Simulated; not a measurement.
# Neighbours in InRh, shell by shell

InRh (space group Pm3̄m, No. 221), a = 3.189 Å. Cell and atoms were relaxed with PBEsol.

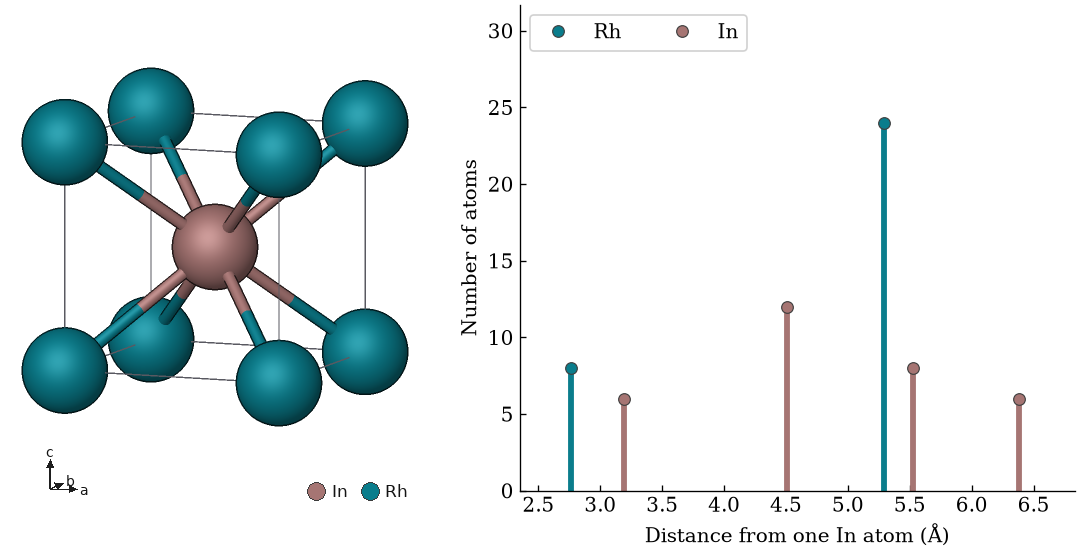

Counting outward from one In, the atoms come in shells: 8 Rh at 2.76 Å, 6 In at 3.19 Å, 12 In at 4.51 Å and 24 Rh at 5.29 Å. A pair distribution function has its peaks at these distances, each broadened by the atoms' motion. The nearest other In atoms lie 3.19 Å away, 1.15 times as far as the first shell.

| distance (Å) | element | atoms |
| --- | --- | --- |
| 2.762 | Rh | 8 |
| 3.189 | In | 6 |
| 4.510 | In | 12 |
| 5.289 | Rh | 24 |
| 5.524 | In | 8 |
| 6.378 | In | 6 |

Run time: 5.5 s on 4 threads of Arm Neoverse V1, shared host (cell relaxation, PBEsol, InRh, 2 atoms, k-mesh 14×14×14, cutoff 420 eV).
